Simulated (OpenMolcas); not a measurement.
**CH$_{5}$AlO: single-point calculation**

CH$_{5}$AlO, SMILES [CH3][AlH][OH], computed with B3LYP/6-31G*, RKS (OpenMolcas 26.06).

A bond length was changed on purpose from its optimised value.

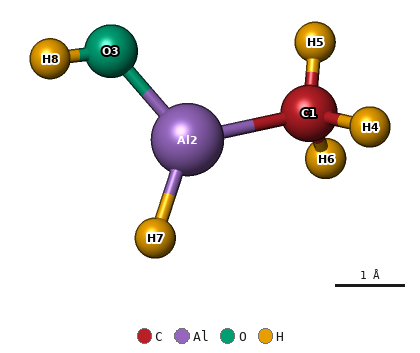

*The input geometry (ball-and-stick view, seen at a tilt; atoms are numbered from 1 in the order of the input). Sticks mark near contacts.*

Summary

```json
{"quantity": "outcome", "value": "converged"}
{"quantity": "total energy", "value": "−358.807770 hartree"}
{"quantity": "basis functions", "value": "59"}
{"quantity": "HOMO", "value": "−7.59 eV"}
{"quantity": "LUMO", "value": "−0.48 eV"}
{"quantity": "dipole moment", "value": "0.70 debye"}
{"quantity": "hardware", "value": "1 thread of Arm Neoverse V2, 24 GiB of memory available, shared host"}
{"quantity": "wall time", "value": "13 s"}
{"quantity": "peak memory", "value": "0.39 GiB"}
```

Input
```
* CH5AlO Kohn-Sham DFT
&gateway
baslib=$CurrDir
coord
8
angstrom
C       -0.845830       0.836333      -0.103935
Al       0.511770      -0.540067      -0.272935
O        0.476670      -1.822267       0.843765
H       -0.325100       1.954500       0.149300
H       -1.559330       0.609533       0.691265
H       -1.403630       0.959133      -1.037835
H        1.648870      -0.540367      -1.383235
H        1.113270      -2.534967       0.826465
basis=6-31Gs
group=NoSym
&seward
gridinput
Grid=UltraFine
End of Grid
&scf
ksdft=B3LYP
thresholds=1e-10 1e-07 1e-07 1e-05
prorbitals=1 1
```

Launched with:
```bash
export MOLCAS_MEM=1860
pymolcas mol.inp > mol.log
```

What the program printed
```
--- Start Module: gateway ---

                                              &GATEWAY

                       available to each process: 1.9 GB of memory, 1 thread

 Basis Set     1 Label: C.6-31GS
 Basis set is read from library:.
 basistype.tbl is not found

 Basis Set     2 Label: AL.6-31GS
 Basis set is read from library:.
 basistype.tbl is not found

 Basis Set     3 Label: O.6-31GS
 Basis set is read from library:.
 basistype.tbl is not found

 Basis Set     4 Label: H.6-31GS
 Basis set is read from library:.
 basistype.tbl is not found

++    Symmetry information:
      ---------------------

                    Character Table for C1

                             E
                    a        1  x, y, xy, Rz, z, xz, Ry, yz, Rx, I
--

++    Basis set information:
      ----------------------

      Basis set label: C.6-31GS.........

      Electronic valence basis set:
      ------------------
      Associated Effective Charge   6.000000 au
      Associated Actual Charge      6.000000 au
      Nuclear Model: Point charge

      Shell  nPrim  nBasis  Cartesian Spherical Contaminant
         s      10       3        X
         p       4       2        X
         d       1       1        X

      Basis set label: AL.6-31GS.........

      Electronic valence basis set:
      ------------------
      Associated Effective Charge  13.000000 au
      Associated Actual Charge     13.000000 au
      Nuclear Model: Point charge

      Shell  nPrim  nBasis  Cartesian Spherical Contaminant
         s      16       4        X
         p      10       3        X
         d       1       1        X

      Basis set label: O.6-31GS.........

      Electronic valence basis set:
      ------------------
      Associated Effective Charge   8.000000 au
      Associated Actual Charge      8.000000 au
      Nuclear Model: Point charge

      Shell  nPrim  nBasis  Cartesian Spherical Contaminant
         s      10       3        X
         p       4       2        X
         d       1       1        X

      Basis set label: H.6-31GS.........

      Electronic valence basis set:
      ------------------
      Associated Effective Charge   1.000000 au
      Associated Actual Charge      1.000000 au
      Nuclear Model: Point charge

      Shell  nPrim  nBasis  Cartesian Spherical Contaminant
         s       4       2        X
--

++    Molecular structure info:
      -------------------------

                    ************************************************
                    **** Cartesian Coordinates / bohr, angstrom ****
                    ************************************************

     Center  Label                x              y              z                     x              y              z
        1      C1              -1.598387       1.580440      -0.196409             -0.845830       0.836333      -0.103935
        2      AL2              0.967105      -1.020579      -0.515772              0.511770      -0.540067      -0.272935
        3      O3               0.900776      -3.443586       1.594485              0.476670      -1.822267       0.843765
        4      H4              -0.614350       3.693470       0.282136             -0.325100       1.954500       0.149300
        5      H5              -2.946707       1.151850       1.306302             -1.559330       0.609533       0.691265
        6      H6              -2.652476       1.812499      -1.961224             -1.403630       0.959133      -1.037835
        7      H7               3.115913      -1.021146      -2.613935              1.648870      -0.540367      -1.383235
        8      H8               2.103775      -4.790393       1.561793              1.113270      -2.534967       0.826465

                    ***************************************
                    *    InterNuclear Distances / bohr    *
                    ***************************************

               1 C1            2 AL2           3 O3            4 H4            5 H5            6 H6
    1 C1       0.000000
    2 AL2      3.667294        0.000000
    3 O3       5.890157        3.213806        0.000000
    4 H4       2.379544        5.035862        7.413192        0.000000
    5 H5       2.063927        4.832942        6.000350        3.598421        0.000000
    6 H6       2.068702        4.818405        7.272901        3.567166        3.346603        0.000000
    7 H7       5.902314        3.003275        5.337213        6.673057        7.539597        6.459867
    8 H8       7.575276        4.451943        1.806147        9.000092        7.802750        8.867455

               7 H7            8 H8
    7 H7       0.000000
    8 H8       5.715624        0.000000

                    *******************************************
                    *    InterNuclear Distances / angstrom    *
                    *******************************************

               1 C1            2 AL2           3 O3            4 H4            5 H5            6 H6
    1 C1       0.000000
    2 AL2      1.940648        0.000000
    3 O3       3.116937        1.700673        0.000000
    4 H4       1.259200        2.664864        3.922893        0.000000
    5 H5       1.092183        2.557483        3.175249        1.904202        0.000000
    6 H6       1.094710        2.549790        3.848653        1.887663        1.770946        0.000000
    7 H7       3.123370        1.589265        2.824332        3.531230        3.989783        3.418414
    8 H8       4.008663        2.355867        0.955772        4.762644        4.129037        4.692455

               7 H7            8 H8
    7 H7       0.000000
    8 H8       3.024578        0.000000

                    **************************************
                    *    Valence Bond Angles / degree    *
                    **************************************
                          Atom centers                 Phi
                      4 H4       1 C1       5 H5       107.95
                      4 H4       1 C1       6 H6       106.42
                      5 H5       1 C1       6 H6       108.15
--

            Nuclear Potential Energy             98.39618611 au

--- Stop Module: gateway /rc=_RC_ALL_IS_WELL_ ---

--- Start Module: seward ---

                                              &SEWARD

                       available to each process: 1.9 GB of memory, 1 thread

               SEWARD will generate:
                  Multipole Moment integrals up to order  2
                  Kinetic Energy integrals
                  Nuclear Attraction integrals (point charge)
                  One-Electron Hamiltonian integrals
                  Velocity integrals
                  Orbital angular momentum around (  0.3386  -1.0464   0.1299 )
                  Velocity quadrupole around (  0.3386  -1.0464   0.1299 )
                  Two-Electron Repulsion integrals

                   Integrals are discarded if absolute value <: 1.00E-14
                   Integral cutoff threshold is set to       <: 1.00E-16

            Nuclear Potential Energy             98.39618611 au

      Basis set specifications :
      Symmetry species         a
      Basis functions           59

--- Stop Module: seward /rc=_RC_ALL_IS_WELL_ ---

--- Start Module: scf ---

                                                &SCF

                       available to each process: 1.9 GB of memory, 1 thread

 ###############################################################################
 ###     Minimized-density-differences option turned off!                    ###
 ###############################################################################
++    Input section:
      --------------

      Header of the integral files:

      Cartesian coordinates in angstrom:
      -----------------------------------------------------
      No.  Label        X            Y            Z
      -----------------------------------------------------
       1   C1        -0.84583000   0.83633300  -0.10393500
       2   AL2        0.51177000  -0.54006700  -0.27293500
       3   O3         0.47667000  -1.82226700   0.84376500
       4   H4        -0.32510000   1.95450000   0.14930000
       5   H5        -1.55933000   0.60953300   0.69126500
       6   H6        -1.40363000   0.95913300  -1.03783500
       7   H7         1.64887000  -0.54036700  -1.38323500
       8   H8         1.11327000  -2.53496700   0.82646500
      -----------------------------------------------------
      Nuclear repulsion energy =   98.39618611
--

++    Orbital specifications:
      -----------------------

      Symmetry species               1
                                     a
      Frozen orbitals                0
      Occupied orbitals             16
      Secondary orbitals            43
      Deleted orbitals               0
      Total number of orbitals      59
      Number of basis functions     59
--

      Molecular charge                           0.000

      Numerical integration parameters
      --------------------------------
      Radial quadrature type:                         MHL
      Size of radial grid:                            99
      Lebedev angular grid:                           41
      Angular grid pruned with the crowding factor:  1.00E+10
                                 and fading factor:  1.00E+01
      Screening threshold for integral computation:   1.00E-11
      Radial quadrature accuracy:                     1.00E-25
      Maximum batch size:                             128
      AO values are stored on disk
      The same grid will be used for all iterations.

      DFT functional specifications
      -----------------------------
      Using Libxc version: 6.2.2
      Please cite the following reference:
      S. Lehtola, C. Steigemann, M. J.T. Oliveira, and M. A.L. Marques.,  SoftwareX 7, 1–5 (2018) doi:10.1016/j.softx.2017.11.002

      * B3LYP

++    Optimization specifications:
      ----------------------------

      SCF Algorithm: Conventional
      D(i)-D(i-1) density differences are used
      Number of density matrices in core                 5
      Maximum number of NDDO SCF iterations            400
      Maximum number of HF SCF iterations              400
      Threshold for SCF energy change             1.00E-10
      Threshold for density matrix                1.00E-07
      Threshold for Fock matrix                   1.00E-07
      Threshold for linear dependence             1.00E-09
      Threshold at which DIIS is turned on        1.50E-01
      Maximum depth in the DIIS procedure                5
      Maximum depth in the BFGS Hessian update          30
      Threshold at which QNR/C2DIIS is turned on  7.50E-02
      Threshold for Norm(delta) (QNR/C2DIIS)      1.00E-05
      All orbitals punched on: SCFORB
--

      Input vectors read from INPORB
      Orbital file label: *Guess orbitals

++ Convergence information
                                   B3LYP      iterations: Energy and convergence statistics

Iter     Tot. B3LYP      One-elec.       Two-elec.     Energy      Max Dij or  Max Fij      DNorm      TNorm      AccCon     Time
         Energy          Energy          Energy        Change      Delta Norm                                                in Sec.
   1  -358.537966877  -717.670476161   260.736323178   0.00E+00    5.26E-01*   1.73E-01*    6.83E+00   1.67E+02   None         1.
   2  -358.601231107  -717.727589432   260.730172219  -6.33E-02*   2.83E-01*   9.53E-02*    2.37E+00   1.67E+02   EDIIS        1.
   3  -358.720898430  -720.842344012   263.725259476  -1.20E-01*   6.14E-02*   6.61E-02*    9.46E-01   1.68E+02   EDIIS        1.
   4  -358.797889788  -718.120726476   260.926650583  -7.70E-02*   1.50E-02*   1.96E-02*    3.98E-01   1.67E+02   c2DIIS       1.
   5  -358.807262313  -719.305111925   262.101663507  -9.37E-03*   3.05E-02*   4.34E-03*    1.35E-01   1.67E+02   QNRc2DIIS    1.
   6  -358.806912791  -718.820767937   261.617669041   3.50E-04*   1.73E-02*   6.07E-03*    1.20E-01   1.67E+02   QNRc2DIIS    1.
   7  -358.807765769  -719.062941875   261.858990000  -8.53E-04*   1.33E-03*   5.21E-04*    6.32E-02   1.67E+02   QNRc2DIIS    1.
   8  -358.807769684  -719.074439180   261.870483390  -3.92E-06*   1.50E-04*   4.65E-05*    7.87E-03   1.67E+02   QNRc2DIIS    1.
   9  -358.807769695  -719.075937784   261.871981983  -1.17E-08*   6.91E-05*   4.94E-05*    6.10E-04   1.67E+02   QNRc2DIIS    1.
  10  -358.807769709  -719.074925730   261.870969916  -1.31E-08*   1.85E-05*   8.99E-06*    2.87E-04   1.67E+02   QNRc2DIIS    1.
  11  -358.807769709  -719.075029579   261.871073764  -7.83E-10*   3.01E-06    1.63E-06*    8.09E-05   1.67E+02   QNRc2DIIS    1.
  12  -358.807769709  -719.075037187   261.871081372  -2.16E-11    3.90E-07    1.10E-07*    1.21E-05   1.67E+02   QNRc2DIIS    1.
  13  -358.807769709  -719.075036972   261.871081157   1.14E-13*   7.83E-08    2.18E-08     1.67E-06   1.67E+02   QNRc2DIIS    1.
  14  -358.807769709  -719.075037018   261.871081204  -2.84E-13    9.24E-09    2.81E-09     3.15E-07   1.67E+02   QNRc2DIIS    1.

       Convergence after  14 Iterations
--

 *****************************************************************************************************************************
 *                                             SCF/KS-DFT Program, Final results                                             *
 *                                                       Final Results                                                       *
 *****************************************************************************************************************************

::    Total KS-DFT energy                            -358.8077697093
      One-electron energy                            -719.0750370185
      Two-electron energy                             261.8710812035
      Nuclear repulsion energy                         98.3961861056
      Kinetic energy (interpolated)                   356.7257238693
      Virial theorem                                    1.0058365453
      Total spin, S(S+1)                                0.0000000000
      Total spin, S                                     0.0000000000
      Max non-diagonal density matrix element           0.0000000050
      Max non-diagonal Fock matrix element              0.0000000005

      All orbitals with orbital energies smaller than  E(LUMO)+0.5 are printed

++    Molecular orbitals:
      -------------------

      Title: RKS-DFT orbitals

      Molecular orbitals for symmetry species 1: a

          Orbital            1         2         3         4         5         6         7         8         9        10
          Energy          -56.0306  -19.1280  -10.1696   -4.1213   -2.6787   -2.6727   -2.6704   -0.9645   -0.6632   -0.4922
          Occ. No.          2.0000    2.0000    2.0000    2.0000    2.0000    2.0000    2.0000    2.0000    2.0000    2.0000

          Orbital           11        12        13        14        15        16        17        18        19        20
          Energy           -0.3945   -0.3775   -0.3643   -0.3159   -0.3112   -0.2790   -0.0177    0.0148    0.0407    0.1086
          Occ. No.          2.0000    2.0000    2.0000    2.0000    2.0000    2.0000    0.0000    0.0000    0.0000    0.0000

          Orbital           21        22        23        24        25        26        27        28        29
          Energy            0.1140    0.1399    0.1517    0.1743    0.2161    0.2282    0.3046    0.3412    0.4658
          Occ. No.          0.0000    0.0000    0.0000    0.0000    0.0000    0.0000    0.0000    0.0000    0.0000

--

++    Molecular charges:
      ------------------

      Mulliken charges per centre and basis function type
      ---------------------------------------------------

                C1      AL2     O3      H4      H5      H6      H7      H8
      1s       3.3717  5.0172  3.8168  0.8747  0.8212  0.8321  1.1255  0.5879
      2px      1.1337  2.4743  1.6445  0.0000  0.0000  0.0000  0.0000  0.0000
      2pz      1.0567  2.3789  1.7689  0.0000  0.0000  0.0000  0.0000  0.0000
      2py      1.1111  2.3547  1.4898  0.0000  0.0000  0.0000  0.0000  0.0000
      d200    -0.0023 -0.0060  0.0020  0.0000  0.0000  0.0000  0.0000  0.0000
      d110     0.0029  0.0413  0.0072  0.0000  0.0000  0.0000  0.0000  0.0000
      d101     0.0091  0.0448  0.0016  0.0000  0.0000  0.0000  0.0000  0.0000
      d020    -0.0026 -0.0163  0.0209  0.0000  0.0000  0.0000  0.0000  0.0000
      d011     0.0011  0.0419  0.0017  0.0000  0.0000  0.0000  0.0000  0.0000
      d002     0.0068 -0.0132 -0.0004  0.0000  0.0000  0.0000  0.0000  0.0000
      Total    6.6882 12.3175  8.7530  0.8747  0.8212  0.8321  1.1255  0.5879

      N-E     -0.6882  0.6825 -0.7530  0.1253  0.1788  0.1679 -0.1255  0.4121

      Total electronic charge=   32.000000

      Total            charge=   -0.000000
--

++    Molecular properties:
      ---------------------

      Charge (e):
                      =   -0.0000
      Dipole Moment (debye):
      Origin of the operator (angstrom)=    0.1792   -0.5537    0.0687
                   X=  4.9497E-01               Y= -2.8918E-01               Z= -4.0432E-01           Total=  7.0150E-01
      Quadrupole Moment (debye*angstrom):
      Origin of the operator (angstrom)=    0.1792   -0.5537    0.0687
                  XX= -2.5362E+01              XY= -1.3714E+00              XZ=  3.1282E+00              YY= -2.3639E+01
                  YZ=  1.1717E+00              ZZ= -2.7584E+01
      In traceless form (debye*angstrom)
                  XX=  2.4990E-01              XY= -2.0571E+00              XZ=  4.6922E+00              YY=  2.8337E+00
                  YZ=  1.7575E+00              ZZ= -3.0836E+00
--

--- Stop Module: scf /rc=_RC_ALL_IS_WELL_ ---
--- Module scf spent 11 seconds ---

.##################.
.# Happy landing! #.
.##################.

    Timing: Wall=12.30 User=10.46 System=1.83
```

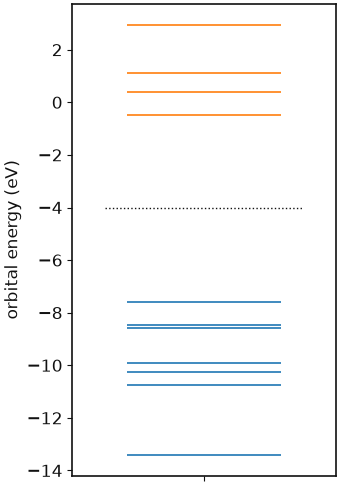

*Orbital energies near the frontier; the dotted line parts filled from empty levels, and levels within 0.02 eV of each other stand side by side.*

Highest filled −7.59 eV, lowest empty −0.48 eV, 7.11 eV apart.

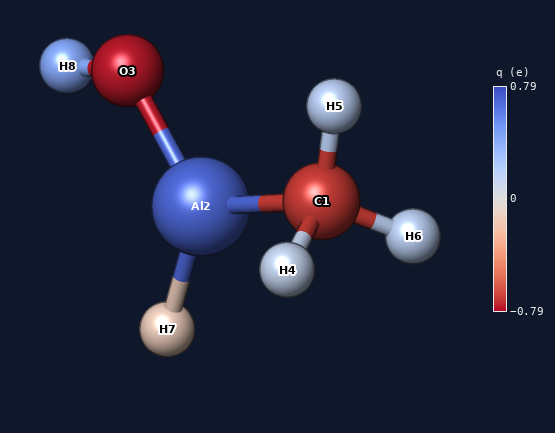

*Mulliken charges, as the colour of each atom (ball-and-stick view, seen at a tilt; atoms are numbered from 1 in the order of the input).*

By element: C −0.69, Al +0.68, O −0.75 and H −0.13 to +0.41 e.
